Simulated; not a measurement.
## CuNi3N: parallel and opposed starts

A self-consistent run ends on one state, which hangs on the start. Several orders of CuNi3N are therefore started and their energies compared.

Main program and level: unnamed code; PBE; plane-wave spin-polarised DFT, collinear, default PAW files, self-consistent single point.

## (1) Set-up

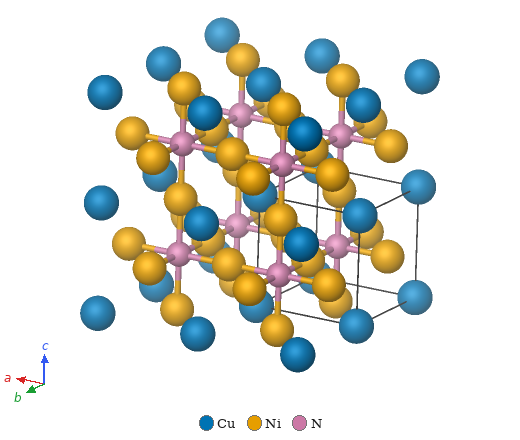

The starting structure, seen from a free direction (copper blue, nickel orange, nitrogen pink). 2×2×2 cells are drawn. Some periodic images of atoms are drawn too.

## (2) Start 1: ferro +++

The first start has every moment pointing the same way.

Input file input.yaml:

```yaml
crystal:
  lattice:
    - [3.7021274633, 0.0, 0.0]
    - [0.0, 3.7021274633, 0.0]
    - [0.0, 0.0, 3.7021274633]
  atoms:
    - { symbol: Cu, position: [0.0, 0.0, 0.0] }
    - { symbol: Ni, position: [0.0, 0.5, 0.5], spin: 1.0 }
    - { symbol: Ni, position: [0.5, 0.5, 0.0], spin: 1.0 }
    - { symbol: Ni, position: [0.5, 0.0, 0.5], spin: 1.0 }
    - { symbol: "N", position: [0.5, 0.5, 0.5] }
magnetization:
  spin_polarized: true
kpoints:
  mp_grid: { grid: [10, 10, 10] }
hamiltonian:
  xc: pbe
scf:
  occupations: { method: fermi_dirac, width: 0.1 }
checkpoint:
  write: ground.run
  compress: false
  write_wavefunctions: false
  write_every: 100000
```

Started as:

```
$ dft run input.yaml --threads 4 --pin off --max-ram 8192MiB --backend cpu --events-out ev --progress --plain --runs-dir out
```

Numbers of over 12 decimals in the logs are rounded to 6 here.

Output:

```text
Engine: dft, aarch64-unknown-linux-gnu
Pseudopotentials: kind: paw
Pseudopotential: Cu, paw, valence charge 19, recommended cutoff 420 eV (normal), Cu.paw
Pseudopotential: Ni, paw, valence charge 18, recommended cutoff 420 eV (normal), Ni.paw
Pseudopotential: N, paw, valence charge 5, recommended cutoff 420 eV (normal), N.paw
Functional definition: PBE
  parameter kappa = 0.804
  parameter beta = 0.066725
  exchange = pbe_x(kappa = kappa, mu = beta*pi^2/3)
  correlation = pbe_c(beta = beta)
Crystal: 5 atoms, lattice volume = 50.740 Å³
Basis set: ecut = 420 eV, 1021 PW (Γ)
Bands: 49, of which v1, the nominal top of the filled ones, is band 39 counted from 1 (38 counted from 0)
Symmetry: 48 space group operations
Space group: Pm-3m (ITA 221), of the structure as read, at distance tolerance 3.7e-5 Å
Magnetic group: BNS 221.92 (UNI 1594), of the structure as read, at distance tolerance 3.7e-5 Å
k-points: 56 of 1000
Non-local potential: Cu, projectors of the file, l = 0: 3, l = 1: 2, l = 2: 3, l = 3: 1
Non-local potential: Ni, projectors of the file, l = 0: 3, l = 1: 2, l = 2: 3, l = 3: 1
Non-local potential: N, projectors of the file, l = 0: 2, l = 1: 2, l = 2: 1
PAW form: soft (Blöchl's): semilocal exchange-correlation on the pseudo side does not see the compensation charge
PAW one-centre angular grid: Cu, 590 points (default); XC on 64 Gauss nodes
PAW one-centre angular grid: Ni, 590 points (default); XC on 64 Gauss nodes
PAW one-centre angular grid: N, 110 points (default); XC on 64 Gauss nodes
Initial density: superposition of atomic densities (chi_scale 0.1, normalization cell, long waves kept (reshape's long-wave potential 0.01 eV rms))
Starting moments: Σ|m| = 3 μB on 3 of 5 sites
Initial wavefunctions: pseudopotential atomic-orbital guess
Functional: x = pbe(κ = 0.804, μ = 0.219515), c = pbe(β = 0.066725)
SCF iter   1: F=—  HF=-24522.900070 eV  |F-HF|=—  |Δ(HF+E_count)|=         —  Δρ=1.10e-1 (↑7.80e-2 ↓1.10e-1)  dr2=6.52e0  dr2_m=1.87e0  M=1.183 μB ∫|m|=1.268 μB  β_m=0.30  ethr=3.10e-3  ⟨swp⟩=5.6  Hψ=17289  notcnv=0  defer=82
Mixer restart at iter 1: flushing history
preconditioner: auto → Kerker (q_TF=auto, 2.931 Å⁻¹)  [metal: Δε(μ)=0.007 eV  Ē_g=9.569 eV  σ=0.100 eV  W_gap=0.02  n_scr=18 (ndim 8)  ℏωp=35.4 eV  f_vac=0.000  D(μ)=6.20/eV (n_scr^D=80)]
spin=Collinear: Kerker preconditioning applied to the charge; magnetization (m = ρ↑ − ρ↓) channel mixes plain (no charge-response kernel on spin).
SCF iter   2: F=—  HF=-24525.277593 eV  |F-HF|=—  |Δ(HF+E_count)|=    2.38e0  Δρ=6.83e-2 (↑4.45e-2 ↓6.83e-2)  dr2=5.39e-1  dr2_m=1.10e0  M=1.072 μB ∫|m|=1.185 μB  β_m=0.37  ethr=3.10e-3  ⟨swp⟩=3.0  Hψ=10235  notcnv=0  defer=237
SCF iter   3: F=—  HF=-24526.584640 eV  |F-HF|=—  |Δ(HF+E_count)|=    1.31e0  Δρ=6.82e-2 (↑3.52e-2 ↓6.82e-2)  dr2=1.80e0  dr2_m=8.39e-1  M=0.819 μB ∫|m|=0.892 μB  β_m=0.28  ethr=6.91e-4  ⟨swp⟩=2.3  Hψ=11703  notcnv=0  defer=254
SCF iter   4: F=—  HF=-24528.109866 eV  |F-HF|=—  |Δ(HF+E_count)|=    1.53e0  Δρ=2.85e-2 (↑2.77e-2 ↓2.85e-2)  dr2=1.02e-1  dr2_m=3.07e-1  M=0.599 μB ∫|m|=0.667 μB  β_m=0.53  ethr=6.91e-4  ⟨swp⟩=3.0  Hψ=9451  notcnv=0  defer=254
SCF iter   5: F=—  HF=-24528.338598 eV  |F-HF|=—  |Δ(HF+E_count)|=   2.29e-1  Δρ=1.18e-2 (↑8.10e-3 ↓1.18e-2)  dr2=1.03e-1  dr2_m=1.48e-2  M=0.215 μB ∫|m|=0.248 μB  β_m=0.59  ethr=1.31e-4  ⟨swp⟩=2.0  Hψ=9730  notcnv=0  defer=262
SCF iter   6: F=—  HF=-24528.359552 eV  |F-HF|=—  |Δ(HF+E_count)|=   2.10e-2  Δρ=1.19e-2 (↑1.19e-2 ↓7.05e-3)  dr2=9.41e-2  dr2_m=4.79e-3  M=0.140 μB ∫|m|=0.159 μB  β_m=0.80  ethr=1.31e-4  ⟨swp⟩=2.0  Hψ=8317  notcnv=0  defer=262
SCF iter   7: F=—  HF=-24528.381116 eV  |F-HF|=—  |Δ(HF+E_count)|=   2.16e-2  Δρ=8.11e-3 (↑8.11e-3 ↓6.24e-3)  dr2=7.15e-2  dr2_m=8.25e-4  M=0.088 μB ∫|m|=0.098 μB  β_m=0.82  ethr=1.21e-4  ⟨swp⟩=2.0  Hψ=6490  notcnv=0  defer=262
SCF iter   8: F=—  HF=-24528.373595 eV  |F-HF|=—  |Δ(HF+E_count)|=   7.52e-3  Δρ=1.81e-3 (↑1.81e-3 ↓9.61e-4)  dr2=3.23e-3  dr2_m=1.51e-4  M=0.038 μB ∫|m|=0.043 μB  β_m=0.91  ethr=9.17e-5  ⟨swp⟩=2.1  Hψ=6973  notcnv=0  defer=262
SCF iter   9: F=—  HF=-24528.373707 eV  |F-HF|=—  |Δ(HF+E_count)|=   1.12e-4  Δρ=7.75e-4 (↑7.75e-4 ↓3.05e-4)  dr2=4.45e-4  dr2_m=5.25e-5  M=0.018 μB ∫|m|=0.020 μB  β_m=0.96  ethr=4.14e-6  ⟨swp⟩=1.6  Hψ=6443  notcnv=0  defer=262
SCF iter  10: F=—  HF=-24528.373730 eV  |F-HF|=—  |Δ(HF+E_count)|=   2.38e-5  Δρ=2.05e-4 (↑2.05e-4 ↓1.82e-4)  dr2=6.85e-5  dr2_m=1.84e-7  M=0.002 μB ∫|m|=0.002 μB  β_m=0.98  ethr=5.70e-7  ⟨swp⟩=1.6  Hψ=6323  notcnv=0  defer=262
SCF iter  11: F=—  HF=-24528.373723 eV  |F-HF|=—  |Δ(HF+E_count)|=   7.93e-6  Δρ=7.16e-5 (↑6.94e-5 ↓7.16e-5)  dr2=7.76e-6  dr2_m=2.02e-8  M=-0.000 μB ∫|m|=0.001 μB  β_m=0.99  ethr=8.78e-8  ⟨swp⟩=2.2  Hψ=7426  notcnv=0  defer=262
SCF iter  12: F=—  HF=-24528.373722 eV  |F-HF|=—  |Δ(HF+E_count)|=   4.46e-7  Δρ=5.60e-5 (↑5.60e-5 ↓4.60e-5)  dr2=3.28e-6  dr2_m=4.95e-8  M=-0.001 μB ∫|m|=0.001 μB  β_m=0.80  ethr=9.95e-9  ⟨swp⟩=2.0  Hψ=7724  notcnv=0  defer=262
SCF iter  13: F=—  HF=-24528.373722 eV  |F-HF|=—  |Δ(HF+E_count)|=   3.23e-7  Δρ=1.74e-5 (↑1.74e-5 ↓1.08e-5)  dr2=2.23e-7  dr2_m=1.35e-8  M=-0.000 μB ∫|m|=0.000 μB  β_m=0.90  ethr=4.21e-9  ⟨swp⟩=2.1  Hψ=6814  notcnv=0  defer=262
SCF iter  14: F=—  HF=-24528.373722 eV  |F-HF|=—  |Δ(HF+E_count)|=   1.79e-8  Δρ=6.03e-6 (↑5.20e-6 ↓6.03e-6)  dr2=3.21e-8  dr2_m=8.72e-10  M=-0.000 μB ∫|m|=0.000 μB  β_m=0.95  ethr=2.86e-10  ⟨swp⟩=2.3  Hψ=7783  notcnv=0  defer=262
SCF iter  15: F=—  HF=-24528.373722 eV  |F-HF|=—  |Δ(HF+E_count)|=   2.31e-9  Δρ=1.91e-6 (↑1.91e-6 ↓1.16e-6)  dr2=2.84e-9  dr2_m=8.47e-11  M=-0.000 μB ∫|m|=0.000 μB  β_m=0.82  ethr=4.11e-11  ⟨swp⟩=2.0  Hψ=7379  notcnv=0  defer=262
SCF iter  16: F=-24528.373722 eV  HF=-24528.373722 eV  |F-HF|=1.13e-10  |Δ(HF+E_count)|=  8.73e-10  Δρ=3.15e-7 (↑3.02e-7 ↓3.15e-7)  dr2=1.20e-10  dr2_m=5.32e-13  M=-0.000 μB ∫|m|=0.000 μB  ethr=3.64e-12  ⟨swp⟩=1.7  Hψ=14822  notcnv=0
SCF 1 converged in 16 iterations: F = -24528.373722 eV  dr2 = 1.20e-10
  greatest PAW one-centre occupation: 1.001 electrons in one spin orbital (limit 2), on the Ni atom at site 3 (counted from 0), in its partial waves of l = 1
WARN: the starting moments were not kept: the SCF closed with an absolute magnetisation of 1.7e-6 μB, where they sum to 3 μB in size (3 sites). That is at most 0.1 of that sum. Measured as dr2_m measures the in/out step, that magnetisation stands 1.5e-12 eV from none, at or under the dr2_threshold of 1.0e-7 eV: it is no larger than a step whose dr2_m would equal this threshold. The system may hold no moment; this SCF [...]
SCF converged after 16 iterations
Magnetization: -0.0000 μB (39.0000 up, 39.0000 down)
Absolute magnetization: 0.0000 μB (∫|ρ↑−ρ↓|, with the PAW one-centre terms)
Spin contamination: 0.0000 ħ² per cell (⟨S²⟩ above its minimum at these occupations)
Per-site moments (μB) at R_I (Å): [(7.574912350259119e-8, 1.079842), (-4.2721456269106523e-7, 0.763564), (-4.2721456246100854e-7, 0.763564), (-4.27214562869232e-7, 0.763564), (7.639915375933124e-8, 0.763564)]
Free energy (F): -24528.373722 eV
Harris-Foulkes:  -24528.373722 eV  (|F-HF|=1.13e-10)
Internal energy: -24528.219985 eV  (E = F + TS)
E sigma→0 (E₀):  -24528.296854 eV
Entropy (-TS):   -0.153736 eV (-30.747 meV/atom)
Fermi energy:    17.048548 eV
--- Per-component energies (eV) ---
  E_band       = -1228.947638
  E_kinetic    = 1281.850253
  E_local      = -15028.949605  (includes V_loc(G=0)·N_el)
  E_nonlocal   = 2355.969117
  E_hartree    = 6373.140629
  E_xc         = -403.523085
  E_vxc        = -519.477205  (∫ρ·V_xc dr)
  E_paw        = -6689.334271  (= ΣΔE_a)
  E_vpaw       = -2064.624796  (= ΣTr[D̂ρ^β])
  E_aug_tail   = 0.001901  (compensation charges beyond the density's cutoff)
  E_ewald      = -12417.374923
  E_smearing   = -0.153736  (= −TS)
  E_closure    = 0.000000  (closes the sum)
  Σ components = -24528.373722   (vs F -24528.373722, Δ=0.00e0)
```

It took 7.2 s on 4 threads of Arm Neoverse V2, shared host; peak memory 0.54 GiB.

The site moment vanishes on all atoms.

The run ends non-magnetic by the rule used here (no moment over 0.15 μB; the largest is 0.000).

## (3) Start 2: ferri ++−

Now an order with opposed moments, at the same cutoff and smearing.

input.yaml, the sections that differ from step 2:

```yaml
crystal:
  lattice:
    - [3.7021274633, 0.0, 0.0]
    - [0.0, 3.7021274633, 0.0]
    - [0.0, 0.0, 3.7021274633]
  atoms:
    - { symbol: Cu, position: [0.0, 0.0, 0.0] }
    - { symbol: Ni, position: [0.0, 0.5, 0.5], spin: 1.0 }
    - { symbol: Ni, position: [0.5, 0.5, 0.0], spin: 1.0 }
    - { symbol: Ni, position: [0.5, 0.0, 0.5], spin: -1.0 }
    - { symbol: "N", position: [0.5, 0.5, 0.5] }
output:
  write_density: true
  write_potential: true
  elf: true
  volumetric_format: npy
# magnetization, kpoints, hamiltonian, scf, checkpoint: as in step 2
```

Output:

```text
[...]
Crystal: 5 atoms, lattice volume = 50.740 Å³
Basis set: ecut = 420 eV, 1021 PW (Γ)
Bands: 49, of which v1, the nominal top of the filled ones, is band 39 counted from 1 (38 counted from 0)
Symmetry: 16 space group operations
[...]
k-points: 126 of 1000
[...]
Starting moments: Σ|m| = 3 μB on 3 of 5 sites
[...]
SCF iter   1: F=—  HF=-24522.927994 eV  |F-HF|=—  |Δ(HF+E_count)|=         —  Δρ=1.12e-1 (↑1.05e-1 ↓1.12e-1)  dr2=6.77e0  dr2_m=3.00e0  M=0.526 μB ∫|m|=0.864 μB  β_m=0.30  ethr=3.10e-3  ⟨swp⟩=5.3  Hψ=38603  notcnv=0  defer=232
[...]
SCF iter  16: F=-24528.373722 eV  HF=-24528.373722 eV  |F-HF|=1.99e-8  |Δ(HF+E_count)|=   1.47e-8  Δρ=3.27e-6 (↑3.27e-6 ↓3.23e-6)  dr2=1.55e-8  dr2_m=2.19e-11  M=0.000 μB ∫|m|=0.000 μB  ethr=1.28e-10  ⟨swp⟩=7.4  Hψ=40671  notcnv=0
SCF 1 converged in 16 iterations: F = -24528.373722 eV  dr2 = 1.55e-8
[...]
SCF converged after 16 iterations
Magnetization: 0.0000 μB (39.0000 up, 39.0000 down)
Absolute magnetization: 0.0000 μB (∫|ρ↑−ρ↓|, with the PAW one-centre terms)
[...]
Per-site moments (μB) at R_I (Å): [(-4.778830108904456e-7, 1.079842), (6.3860024392433996e-6, 0.763564), (6.386002438949581e-6, 0.763564), (8.690346390747303e-6, 0.763564), (1.7368386469430558e-6, 0.763564)]
Free energy (F): -24528.373722 eV
[...]
Internal energy: -24528.219986 eV  (E = F + TS)
E sigma→0 (E₀):  -24528.296854 eV
Entropy (-TS):   -0.153736 eV (-30.747 meV/atom)
Fermi energy:    17.048526 eV
[...]
--- Band table (eV; the first three rows and the last of 252) ---
  k-point 0 ↑: bands = [... 35 lower, 16.4473, 16.5824, 16.5824, 16.5824, 16.7818, 19.0463, 21.9146, 21.9146, ... 6 higher]
  k-point 1 ↑: bands = [... 35 lower, 16.4546, 16.4984, 16.4985, 16.5813, 16.7445, 19.1215, 21.3368, 22.0482, ... 6 higher]
  k-point 2 ↑: bands = [... 35 lower, 16.4476, 16.4786, 16.4786, 16.5787, 16.6379, 19.3247, 20.4976, 22.3994, ... 6 higher]
  k-point 125 ↓: bands = [... 35 lower, 16.5330, 16.5330, 16.5330, 16.5414, 16.5414, 18.6026, 18.6026, 18.6026, ... 6 higher]
```

Elapsed: 44 s, on 4 threads; peak memory 0.92 GiB; 2.9 min of CPU time.

The site moment vanishes on all atoms.

The run ends non-magnetic by the rule used here (no moment over 0.15 μB; the largest is 0.000).

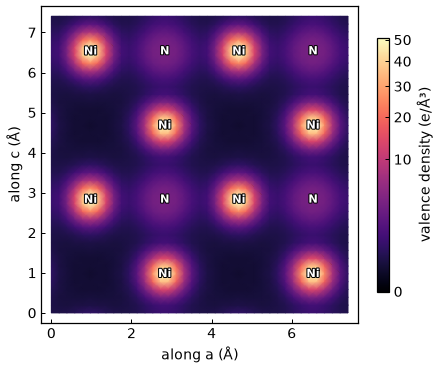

Valence density in the ac plane at fractional y = 0.500, with atoms of Ni and N within 0.2 Å of it. It is the smooth field of the valence electrons, not physical close to the nuclei. The map starts off the cell's origin, so that atoms lie inside it. The colour scale is stretched toward low values.

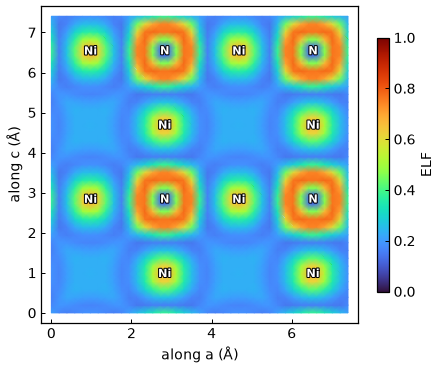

ELF in the ac plane at fractional y = 0.500, with atoms of Ni and N within 0.2 Å of it. It is the smooth field of the valence electrons, not physical close to the nuclei. The map starts off the cell's origin, so that atoms lie inside it.

## (4) Results

| Property | Result |
| --- | --- |
| lowest state found | non-magnetic |
| starts that kept a moment | 0 of 2 |

**Reading.** None of the 2 starts keeps a moment, so these runs find no magnetism at this level; orders in larger cells may still exist. The runs' energies spread over under 0.001 meV an atom.

Caveats: Only free energies at a smearing of 0.1 eV are compared; with states at the Fermi level the differences shift at zero width. Only 1 distinct end states were reached, which is no proof of the ground state: further patterns and wavevectors are not in the ranking. The cell is a computed entry of a database, at its computed volume; whether it is the phase that this substance takes at low temperature was not checked, so the results belong to this structure alone.

[Logs and program files are shortened in this print: banners, set-up blocks, solver, clock and traceback lines can be left out without a mark of their own.]

[Logs are printed without paths, hosts, clocks, repeated set-up lines and the standing remarks that a program may print on its own settings, such as how far it seeks lower states.]

[Hosts, paths, dates, database ids (printed as entryN), source tags and the programs' standing remarks are cut or masked in the printed files.]

[Where a cell is said to come from a database of computed structures, the database is the Materials Project.]
